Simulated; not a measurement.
# Band gap of SnS2 (P-3m1) from density functionals to GW

Aim: the gap of SnS2 (P-3m1) at several levels of theory on one structure, with the time that each takes.

Method: density functionals, hybrids and G0W0, plane waves, PAW.

## (1) Starting point

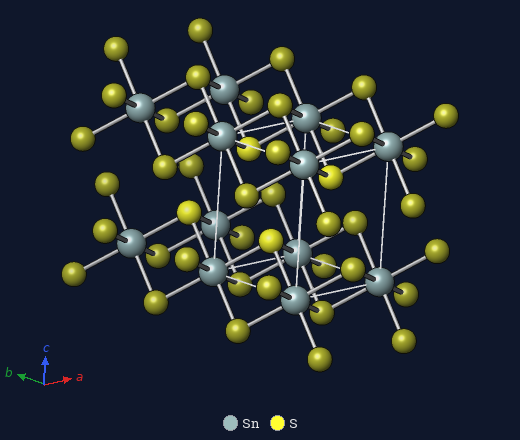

The starting structure, seen from a free direction (tin teal, sulfur yellow). 1×2×1 cells are drawn. Some periodic images of atoms are drawn too.

Geometry: measured lattice cell, ions relaxed with PBE; the structure entry is the Materials Project's. The runs that relaxed it are not among those shown. The default PAW set here is soft_2. Its files were made with PBE.

## (2) LDA on the 12×12×4 mesh

This step: DFT, LDA, plane waves, PAW.

input.yaml

```yaml
crystal:
  lattice:
    - [3.6456, 0.0, 0.0]
    - [-1.8228, 3.157182, 0.0]
    - [0.0, 0.0, 5.8934]
  atoms:
    - { symbol: Sn, position: [0.0, 0.0, 0.0] }
    - { symbol: S, position: [0.3333333333, 0.6666666667, 0.252241485] }
    - { symbol: S, position: [0.6666666667, 0.3333333333, 0.747758515] }
kpoints:
  mp_grid: { grid: [12, 12, 4] }
  band_path:
    path:
      - [0.0, 0.0, 0.0]
      - [0.50000001, -2.0e-08, 0.0]
      - [0.33333334, 0.33333331, 0.0]
      - [0.0, 0.0, 0.5]
      - [0.50000001, -2.0e-08, 0.5]
      - [0.33333334, 0.33333331, 0.5]
      - [0.066666668, 0.066666662, 0.0]
      - [0.50000001, -2.0e-08, 0.35]
      - [0.0, 0.4166666667, 0.25]
    npoints: 1
hamiltonian:
  xc: lda
scf:
  occupations: { method: fixed }
  n_extra_bands: 5
output:
  eigenvalues: true
```

Command:

```sh
dft run input.yaml --threads 3 --pin off --max-ram 92160MiB --backend cuda --events-out ev --progress --plain --runs-dir out --devices 1 --max-vram 13GiB
```

Numbers of over 12 decimals in the logs are rounded to 6 here.

The log of the run:

```text
scf.n_extra_bands = 5 over 13 filled bands (N_el = 26.0): the run solves 18 bands
GPUs: using 1 of 1 available (devices: 1).
Engine: dft, x86_64-unknown-linux-gnu
Pseudopotentials: kind: paw
Pseudopotential: Sn, paw, valence charge 14, recommended cutoff 420 eV (normal), Sn.paw
Pseudopotential: S, paw, valence charge 6, recommended cutoff 420 eV (normal), S.paw
Functional definition: SPW92
  exchange = slater_x
  correlation = pw_c
device memory: the entry about to start is reckoned to put 2.3 GiB on a device that reports 35.1 GiB free (of which the cap on the GPU budget leaves the run 13.0 GiB)
GPU FFT provider: cuFFT
GPU libraries: cuBLAS 13.8.2, cuFFT 12.4.0, cuSOLVER 12.3.4
Crystal: 3 atoms, lattice volume = 67.832 Å³
Basis set: ecut = 420 eV, 1315 PW (Γ)
Bands: 18, of which v1, the nominal top of the filled ones, is band 13 counted from 1 (12 counted from 0)
Symmetry: 12 space group operations
Space group: P-3m1 (ITA 164), of the structure as read, at distance tolerance 4.1e-5 Å
k-points: 69 of 576
Non-local potential: Sn, projectors of the file, l = 0: 2, l = 1: 2, l = 2: 2, l = 3: 2
Non-local potential: S, projectors of the file, l = 0: 2, l = 1: 2, l = 2: 2
PAW form: soft (Blöchl's): semilocal exchange-correlation on the pseudo side does not see the compensation charge
PAW frozen core: Sn, regenerated for the run's functional, and the local potential with it (the file was generated under x = pbe(κ = 0.804, μ = 0.219515), c = pbe(β = 0.066725))
PAW frozen core: S, regenerated for the run's functional, and the local potential with it (the file was generated under x = pbe(κ = 0.804, μ = 0.219515), c = pbe(β = 0.066725))
PAW one-centre angular grid: Sn, 590 points (default); XC on 64 Gauss nodes
PAW one-centre angular grid: S, 110 points (default); XC on 64 Gauss nodes
Initial density: superposition of atomic densities (neutral atoms: chi_scale 0, normalization atom), corrected by the library's trained network
Initial wavefunctions: pseudopotential atomic-orbital guess
GPU buffer pool allocated for 25000 grid points (all kernels)
GPU transforms: local potential and band sums: pruned to the plane-wave sphere, on 25×25×40
Functional: x = slater, c = lda
SCF iter   1: F=—  HF=-7619.801467 eV  |F-HF|=—  |Δ(HF+E_count)|=         —  Δρ=7.68e-3  dr2=4.16e-2  ethr=1.77e-3  ⟨swp⟩=5.0  Hψ=5855  notcnv=0  defer=198
preconditioner: auto → Resta (q_TF=auto, 2.325 Å⁻¹)  ε∞=3.0  [insulator: Δε(μ)=1.187 eV  Ē_g=16.345 eV  n_scr=22 (ndim 8)  ℏωp=23.0 eV  f_vac=0.022  ε∞_Penn≈3.0]
SCF iter   2: F=—  HF=-7619.789441 eV  |F-HF|=—  |Δ(HF+E_count)|=   1.20e-2  Δρ=3.31e-3  dr2=4.98e-3  ethr=1.60e-4  ⟨swp⟩=2.2  Hψ=2082  notcnv=0  defer=204
SCF iter   3: F=—  HF=-7619.788014 eV  |F-HF|=—  |Δ(HF+E_count)|=   1.43e-3  Δρ=7.53e-4  dr2=2.91e-4  ethr=1.91e-5  ⟨swp⟩=2.0  Hψ=2211  notcnv=0  defer=204
SCF iter   4: F=—  HF=-7619.787974 eV  |F-HF|=—  |Δ(HF+E_count)|=   4.01e-5  Δρ=1.73e-4  dr2=2.23e-5  ethr=1.12e-6  ⟨swp⟩=2.8  Hψ=2112  notcnv=0  defer=204
SCF iter   5: F=—  HF=-7619.787961 eV  |F-HF|=—  |Δ(HF+E_count)|=   1.34e-5  Δρ=3.93e-5  dr2=1.30e-6  ethr=8.58e-8  ⟨swp⟩=2.7  Hψ=1928  notcnv=0  defer=85
SCF iter   6: F=-7619.787961 eV  HF=-7619.787961 eV  |F-HF|=1.57e-8  |Δ(HF+E_count)|=   4.63e-7  Δρ=8.98e-6  dr2=7.18e-8  ethr=3.85e-10  ⟨swp⟩=8.3  Hψ=6532  notcnv=0
SCF 1 converged in 6 iterations: F = -7619.787961 eV  dr2 = 7.18e-8
[...]
device memory: the entry about to start is reckoned to put 0.4 GiB on a device that reports 28.8 GiB free (of which the cap on the GPU budget leaves the run 13.0 GiB)
NSCF: frozen V_eff on 9 k-points, pencils in batches of 32, up to order 80
SCF converged after 6 iterations
Free energy (F): -7619.787961 eV
Harris-Foulkes:  -7619.787961 eV  (|F-HF|=1.57e-8)
Internal energy: -7619.787961 eV  (E = F + TS)
E sigma→0 (E₀):  -7619.787961 eV
Fermi energy:    6.331917 eV
--- Per-component energies (eV) ---
  E_band       = -123.814775
  E_kinetic    = 401.987649
  E_local      = -1582.904411  (includes V_loc(G=0)·N_el)
  E_nonlocal   = 33.244447
  E_hartree    = 835.434606
  E_xc         = -569.455321
  E_vxc        = -271.927220  (∫ρ·V_xc dr)
  E_paw        = -5138.214895  (= ΣΔE_a)
  E_vpaw       = -375.086832  (= ΣTr[D̂ρ^β])
  E_aug_tail   = 0.000002  (compensation charges beyond the density's cutoff)
  E_ewald      = -1600.611332
  E_core_change = 0.731293  (= ΣΔE_core)
  E_smearing   = -0.000000  (= −TS)
  E_closure    = 0.000000  (closes the sum)
  Σ components = -7619.787961   (vs F -7619.787961, Δ=0.00e0)
--- Band table (eV; the first three rows and the last of 69) ---
  k-point 0: bands = [... 9 lower, 5.7056, 5.9874, 5.9874, 6.3035, 7.9869, 9.8042, 11.6071, 11.6071, ... 1 higher]
  k-point 1: bands = [... 9 lower, 5.6508, 5.6508, 6.0698, 6.0698, 8.7570, 9.8429, 11.4684, 11.4684, ... 1 higher]
  k-point 2: bands = [... 9 lower, 5.6120, 5.6120, 6.1366, 6.1366, 9.2619, 9.8661, 11.3382, 11.3382, ... 1 higher]
  k-point 68: bands = [... 9 lower, 2.2046, 2.6751, 5.9636, 5.9636, 9.1791, 11.3880, 11.3880, 13.1274, ... 1 higher]
```

Run time: 5.5 s. Hardware: 1 × NVIDIA H100 80GB HBM3 (shared by 6 runs) with 3 threads of AMD EPYC 7R13 (Zen 3), shared host; peak memory 0.89 GiB.

In the SCF lines HF is the Harris–Foulkes energy and dr2 the Hartree energy of the density residual, in eV; the loop may stop once dr2 is under the threshold and the program's other checks hold. Hψ counts applications of the Hamiltonian.

Numbers from this step:

* gap: 1.193 eV
* valence top at: k = (0.067, 0.067, 0.000)
* conduction bottom at: k = (0.500, 0.000, 0.350)
* least direct gap: 1.683 eV

Over mesh and listed points the gap is 1.193 eV, from k = (0.067, 0.067, 0.000) to k = (0.500, 0.000, 0.350). The least direct gap found is 1.683 eV, at k = Γ. On the 12×12×4 mesh alone the same run gives 1.242 eV, so that mesh misses an edge of LDA: 1.242 − 1.193 = +0.049 eV.

## (3) PBEsol on the 12×12×4 mesh

This step: DFT, PBEsol, plane waves, PAW.

input.yaml, as its differences from that of step 2:

```diff
@@ -24,3 +24,3 @@
 hamiltonian:
-  xc: lda
+  xc: pbesol
 scf:
@@ -30 +30,5 @@
   eigenvalues: true
+  write_density: true
+  write_potential: true
+  elf: true
+  volumetric_format: npy
```

The log of the run:

```text
[...]
GPUs: using 1 of 1 available (devices: 1).
[...]
GPU FFT provider: cuFFT
GPU libraries: cuBLAS 13.8.2, cuFFT 12.4.0, cuSOLVER 12.3.4
Crystal: 3 atoms, lattice volume = 67.832 Å³
Basis set: ecut = 420 eV, 1315 PW (Γ)
Bands: 18, of which v1, the nominal top of the filled ones, is band 13 counted from 1 (12 counted from 0)
Symmetry: 12 space group operations
[...]
k-points: 69 of 576
[...]
GPU buffer pool allocated for 25000 grid points (all kernels)
[...]
SCF iter   1: F=—  HF=-7720.837001 eV  |F-HF|=—  |Δ(HF+E_count)|=         —  Δρ=4.86e-3  dr2=2.69e-2  ethr=1.77e-3  ⟨swp⟩=5.0  Hψ=5736  notcnv=0  defer=198
[...]
SCF iter   6: F=-7720.828410 eV  HF=-7720.828410 eV  |F-HF|=6.95e-8  |Δ(HF+E_count)|=   8.70e-7  Δρ=6.50e-6  dr2=2.58e-8  ethr=3.85e-10  ⟨swp⟩=8.3  Hψ=6443  notcnv=0
SCF 1 converged in 6 iterations: F = -7720.828410 eV  dr2 = 2.58e-8
[...]
NSCF: frozen V_eff on 9 k-points, pencils in batches of 32, up to order 80
SCF converged after 6 iterations
Free energy (F): -7720.828410 eV
[...]
Internal energy: -7720.828410 eV  (E = F + TS)
E sigma→0 (E₀):  -7720.828410 eV
Fermi energy:    6.476439 eV
[...]
--- Band table (eV; the first three rows and the last of 69) ---
  k-point 0: bands = [... 9 lower, 5.8612, 6.1286, 6.1286, 6.4504, 8.2756, 10.0159, 11.8306, 11.8306, ... 1 higher]
  k-point 1: bands = [... 9 lower, 5.8061, 5.8061, 6.2102, 6.2102, 9.0166, 10.0571, 11.6929, 11.6929, ... 1 higher]
  k-point 2: bands = [... 9 lower, 5.7675, 5.7675, 6.2758, 6.2758, 9.5129, 10.0842, 11.5637, 11.5637, ... 1 higher]
  k-point 68: bands = [... 9 lower, 2.3561, 2.8410, 6.1060, 6.1060, 9.4137, 11.6125, 11.6125, 13.3771, ... 1 higher]
```

Wall time 4.3 s (1 × NVIDIA H100 80GB HBM3 (shared by 6 runs) with 3 threads); peak memory 0.92 GiB; 5.5 s of CPU time.

This step gave:

| Item | Value |
| --- | --- |
| gap | 1.290 eV |
| valence top at | k = (0.067, 0.067, 0.000) |
| conduction bottom at | k = (0.500, 0.000, 0.350) |
| least direct gap | 1.801 eV |

Over mesh and listed points the gap is 1.290 eV, from k = (0.067, 0.067, 0.000) to k = (0.500, 0.000, 0.350). The least direct gap found is 1.801 eV, at k = (0.000, 0.417, 0.250). On the 12×12×4 mesh alone the same run gives 1.335 eV, so that mesh misses an edge of PBEsol: 1.335 − 1.290 = +0.045 eV. PBEsol against LDA: 1.290 − 1.193 = +0.097 eV, with the same mesh, files and cutoff, and both edges at the same k points.

## (4) PBE on the 12×12×4 mesh

Levels along a band path and on the mesh show where this functional puts the band edges.

This step: DFT, PBE, plane waves, PAW.

input.yaml, the sections that differ from step 3:

```yaml
kpoints:
  mp_grid: { grid: [12, 12, 4] }
  band_path:
    path:
      - [[0.0, 0.0, 0.0], [0.50000001, -2.0e-08, 0.0], [0.33333334, 0.33333331, 0.0], [0.0, 0.0, 0.0], [0.0, 0.0, 0.5], [0.50000001, -2.0e-08, 0.5], [0.33333334, 0.33333331, 0.5], [0.0, 0.0, 0.5]]
      - [[0.50000001, -2.0e-08, 0.5], [0.50000001, -2.0e-08, 0.0]]
      - [[0.33333334, 0.33333331, 0.5], [0.33333334, 0.33333331, 0.0]]
    npoints: 10
hamiltonian:
  xc: pbe
scf:
  occupations: { method: fermi_dirac, width: 0.02 }
  n_extra_bands: 5
# crystal, output: as in step 3
```

The log of the run:

```text
[...]
GPUs: using 1 of 1 available (devices: 1).
[...]
GPU FFT provider: cuFFT
GPU libraries: cuBLAS 13.8.2, cuFFT 12.4.0, cuSOLVER 12.3.4
Crystal: 3 atoms, lattice volume = 67.832 Å³
Basis set: ecut = 420 eV, 1315 PW (Γ)
Bands: 18, of which v1, the nominal top of the filled ones, is band 13 counted from 1 (12 counted from 0)
Symmetry: 12 space group operations
[...]
k-points: 69 of 576
[...]
--- Band table (eV; the first three rows and the last of 69) ---
  k-point 0: bands = [... 9 lower, 5.9439, 6.2043, 6.2043, 6.5233, 8.4547, 10.2346, 11.9961, 11.9961, ... 1 higher]
  k-point 1: bands = [... 9 lower, 5.8887, 5.8887, 6.2849, 6.2849, 9.1683, 10.2744, 11.8603, 11.8603, ... 1 higher]
  k-point 2: bands = [... 9 lower, 5.8502, 5.8502, 6.3492, 6.3492, 9.6539, 10.3025, 11.7331, 11.7331, ... 1 higher]
  k-point 68: bands = [... 9 lower, 2.4935, 2.9738, 6.1859, 6.1859, 9.5303, 11.8045, 11.8045, 13.5501, ... 1 higher]
[key lines of the parts left out:]
SCF converged after 6 iterations
Free energy (F): -7829.414707 eV
Fermi energy:    7.261493 eV
```

Elapsed: 8.5 s, on 1 × NVIDIA H100 80GB HBM3 (shared by 6 runs) with 3 threads; peak memory 0.92 GiB; 5.6 s of CPU time.

Numbers from this step:

| Quantity | Value |
| --- | --- |
| gap | 1.382 eV |
| valence top at | k = (0.067, 0.067, 0.000) |
| conduction bottom at | k = (0.500, 0.000, 0.350) |
| least direct gap | 1.885 eV |

Over mesh and path the gap is 1.382 eV, from k = (0.067, 0.067, 0.000) to k = (0.500, 0.000, 0.350). The least direct gap found is 1.885 eV, at k = (0.000, 0.417, 0.250). On the 12×12×4 mesh alone the same run gives 1.427 eV, so that mesh misses an edge of PBE: 1.427 − 1.382 = +0.045 eV. PBE against PBEsol: 1.382 − 1.290 = +0.092 eV, with the same mesh, files and cutoff, and both edges at the same k points.

## (5) PBE+SOC on the 12×12×4 mesh

This run has two-component orbitals with spin-orbit coupling.

This step: DFT, PBE with spin-orbit coupling, plane waves, PAW.

input.yaml, the sections that differ from step 4:

```yaml
kpoints:
  mp_grid: { grid: [12, 12, 4] }
  band_path:
    path:
      - [0.0, 0.0, 0.0]
      - [0.50000001, -2.0e-08, 0.0]
      - [0.33333334, 0.33333331, 0.0]
      - [0.0, 0.0, 0.5]
      - [0.50000001, -2.0e-08, 0.5]
      - [0.33333334, 0.33333331, 0.5]
      - [0.066666668, 0.066666662, 0.0]
      - [0.50000001, -2.0e-08, 0.35]
      - [0.0, 0.4166666667, 0.25]
    npoints: 1
scf:
  occupations: { method: fixed }
  n_extra_bands: 10
magnetization:
  noncollinear: true
  spin_orbit: true
output:
  eigenvalues: true
# crystal, hamiltonian: as in step 4
```

The log of the run:

```text
[...]
GPUs: using 1 of 1 available (devices: 1).
[...]
non-collinear run that drives no moment, with spin-orbit: no starting moment large enough to seed its density (crystal.atoms[].spin), no starting occupations that ask for one, no magnetisation constraint and no magnetic field, so the semilocal B_xc is pinned to zero
[...]
GPU FFT provider: cuFFT
[...]
k-point 0: bands = [... 22 lower, 6.2261, 6.2261, 6.5296, 6.5296, 8.4572, 8.4572, 10.1994, 10.1994, ... 6 higher]
  k-point 1: bands = [... 22 lower, 6.2592, 6.2592, 6.3084, 6.3084, 9.1702, 9.1702, 10.2341, 10.2341, ... 6 higher]
  k-point 2: bands = [... 22 lower, 6.3248, 6.3248, 6.3714, 6.3714, 9.6568, 9.6568, 10.2543, 10.2543, ... 6 higher]
  k-point 68: bands = [... 22 lower, 6.1761, 6.1761, 6.1921, 6.1921, 9.5318, 9.5318, 11.6850, 11.6850, ... 6 higher]
[key lines of the parts left out:]
SCF converged after 8 iterations
Magnetization: |M| = 0.0000 μB,  M = (+0.0000, +0.0000, +0.0000) μB
Free energy (F): -7831.562684 eV
Fermi energy:    6.550963 eV
```

It took 14 s on 1 × NVIDIA H100 80GB HBM3 (shared by 6 runs) with 3 threads; peak memory 0.95 GiB; 32 s of CPU time.

Numbers from this step:

```
gap                  : 1.382 eV
valence top at       : k = (0.067, 0.067, 0.000)
conduction bottom at : k = (0.500, 0.000, 0.350)
least direct gap     : 1.887 eV
```

Over mesh and listed points the gap is 1.382 eV, from k = (0.067, 0.067, 0.000) to k = (0.500, 0.000, 0.350). The least direct gap found is 1.887 eV, at k = (0.000, 0.417, 0.250). On the 12×12×4 mesh alone the same run gives 1.428 eV, so that mesh misses an edge of PBE+SOC: 1.428 − 1.382 = +0.046 eV. PBE+SOC against PBE: 1.382 − 1.382 = +0.000 eV, with the same mesh, set of files (read in its fully relativistic form for the spin-orbit run) and cutoff, and both edges at the same k points. The spin-orbit run sees mesh and listed points alone, so its gap is an upper bound: the coupling can move an edge off these points, and the change over the zone, its sign included where it is small, is not known.

## (6) HSE06 on the 6×6×4 mesh

HSE06 mixes in a quarter of exact exchange at short range.

This step: DFT, HSE06, plane waves, PAW.

input.yaml, as its differences from that of step 5:

```diff
@@ -10,3 +10,3 @@
 kpoints:
-  mp_grid: { grid: [12, 12, 4] }
+  mp_grid: { grid: [6, 6, 4] }
   band_path:
@@ -24,9 +24,6 @@
 hamiltonian:
-  xc: pbe
+  xc: hse06
 scf:
   occupations: { method: fixed }
-  n_extra_bands: 10
-magnetization:
-  noncollinear: true
-  spin_orbit: true
+  n_extra_bands: 5
 output:
```

The log of the run:

```text
[...]
GPUs: using 1 of 1 available (devices: 1).
[...]
davidson cushion auto → on  (no smearing: the cushion is to keep the highest requested band from converging to the state above it; pin scf.eigensolver.cushion to override)
[...]
GPU FFT provider: cuFFT
GPU libraries: cuBLAS 13.8.2, cuFFT 12.4.0, cuSOLVER 12.3.4
Crystal: 3 atoms, lattice volume = 67.832 Å³
Basis set: ecut = 420 eV, 1315 PW (Γ)
[...]
Fermi energy:    5.883915 eV
[...]
--- Band table (eV; the first three rows and the last of 24) ---
  k-point 0: bands = [... 9 lower, 5.3015, 5.6092, 5.6092, 5.8839, 8.7837, 10.5701, 12.4915, 12.4915, ... 1 higher]
  k-point 1: bands = [... 9 lower, 5.2411, 5.2411, 5.6951, 5.6951, 9.5011, 10.6157, 12.3405, 12.3405, ... 1 higher]
  k-point 2: bands = [... 9 lower, 5.1980, 5.1980, 5.7641, 5.7641, 10.0375, 10.6461, 12.1999, 12.1999, ... 1 higher]
  k-point 23: bands = [... 9 lower, 1.5142, 2.0615, 5.5426, 5.5426, 9.9386, 12.2495, 12.2495, 14.1700, ... 1 higher]
[key lines of the parts left out:]
Free energy (F): -7834.637971 eV
```

Elapsed: 35 s, on 1 × NVIDIA H100 80GB HBM3 (shared by 6 runs) with 3 threads; peak memory 1.2 GiB.

Numbers from this step:

```yaml
gap: 2.243 eV
valence_top_at: k = (0.067, 0.067, 0.000)
conduction_bottom_at: k = (0.500, 0.000, 0.350)
least_direct_gap: 2.729 eV
exact_exchange_fraction: 0.25
```

Over mesh and listed points the gap is 2.243 eV, from k = (0.067, 0.067, 0.000) to k = (0.500, 0.000, 0.350). The least direct gap found is 2.729 eV, at k = (0.000, 0.417, 0.250). On the 6×6×4 mesh alone the same run gives 2.321 eV, so that mesh misses an edge of HSE06: 2.321 − 2.243 = +0.078 eV. HSE06 against PBE: 2.243 − 1.382 = +0.861 eV. The runs also differ in mesh (12×12×4 and 6×6×4), so how much of this comes from the functional alone is not known.

## (7) PBE0 on the 6×6×4 mesh

PBE0 mixes in a quarter of exact exchange at all distances.

This step: DFT, PBE0, plane waves, PAW.

input.yaml, as its differences from that of step 6:

```diff
@@ -24,3 +24,3 @@
 hamiltonian:
-  xc: hse06
+  xc: pbe0
 scf:
@@ -30 +30,5 @@
   eigenvalues: true
+  write_density: true
+  write_potential: true
+  elf: true
+  volumetric_format: npy
```

The log of the run:

```text
[...]
GPUs: using 1 of 1 available (devices: 1).
[...]
GPU FFT provider: cuFFT
GPU libraries: cuBLAS 13.8.2, cuFFT 12.4.0, cuSOLVER 12.3.4
Crystal: 3 atoms, lattice volume = 67.832 Å³
Basis set: ecut = 420 eV, 1315 PW (Γ)
Bands: 18, of which v1, the nominal top of the filled ones, is band 13 counted from 1 (12 counted from 0)
Symmetry: 12 space group operations
[...]
k-points: 24 of 144
[...]
Fermi energy:    5.514931 eV
[...]
--- Band table (eV; the first three rows and the last of 24) ---
  k-point 0: bands = [... 9 lower, 4.9318, 5.2470, 5.2470, 5.5149, 9.0852, 10.9034, 12.8568, 12.8568, ... 1 higher]
  k-point 1: bands = [... 9 lower, 4.8684, 4.8684, 5.3353, 5.3353, 9.8221, 10.9496, 12.7032, 12.7032, ... 1 higher]
  k-point 2: bands = [... 9 lower, 4.8231, 4.8231, 5.4061, 5.4061, 10.3785, 10.9793, 12.5602, 12.5602, ... 1 higher]
  k-point 23: bands = [... 9 lower, 1.0899, 1.6460, 5.1715, 5.1715, 10.3149, 12.6011, 12.6011, 14.5455, ... 1 higher]
[key lines of the parts left out:]
Free energy (F): -7834.275298 eV
```

Wall time 21 s (1 × NVIDIA H100 80GB HBM3 (shared by 6 runs) with 3 threads); peak memory 1.2 GiB.

This step gave:

| Item | Value |
| --- | --- |
| gap | 2.936 eV |
| valence top at | k = (0.067, 0.067, 0.000) |
| conduction bottom at | k = (0.500, 0.000, 0.350) |
| least direct gap | 3.429 eV |
| exact-exchange fraction | 0.25 |

Over mesh and listed points the gap is 2.936 eV, from k = (0.067, 0.067, 0.000) to k = (0.500, 0.000, 0.350). The least direct gap found is 3.429 eV, at k = (0.000, 0.417, 0.250). On the 6×6×4 mesh alone the same run gives 3.020 eV, so that mesh misses an edge of PBE0: 3.020 − 2.936 = +0.084 eV. PBE0 against HSE06: 2.936 − 2.243 = +0.693 eV, with the same mesh, files and cutoff, and both edges at the same k points.

[end of part 1 of 2]

[Paths, hosts, dates, memory and timing lines, banners, echoed tables and standing remarks are left out of the program output.]

[Logs are printed without paths, hosts, clocks, repeated set-up lines and the standing remarks that a program may print on its own settings, such as how far it seeks lower states.]

[Runs of the session that timed out or met a known fault of the program may be left out.]

[Cells called generated may have been cut or substituted from an entry of the Crystallography Open Database or the Materials Project.]

[Hosts, paths, dates, database ids (printed as entryN), source tags and the programs' standing remarks are cut or masked in the printed files.]

[Where an RPA ε∞ is given, it is that of the G0W0 mesh and is not shown converged in it. Names of k-points follow the symmetry that the program found, which can be lower than the space group named. Band edges on a path are those of the sampled points; other points can move an edge, and change direct to indirect where valleys lie close.]

[Hybrid gaps are those of their k-mesh and are not shown converged in it.]
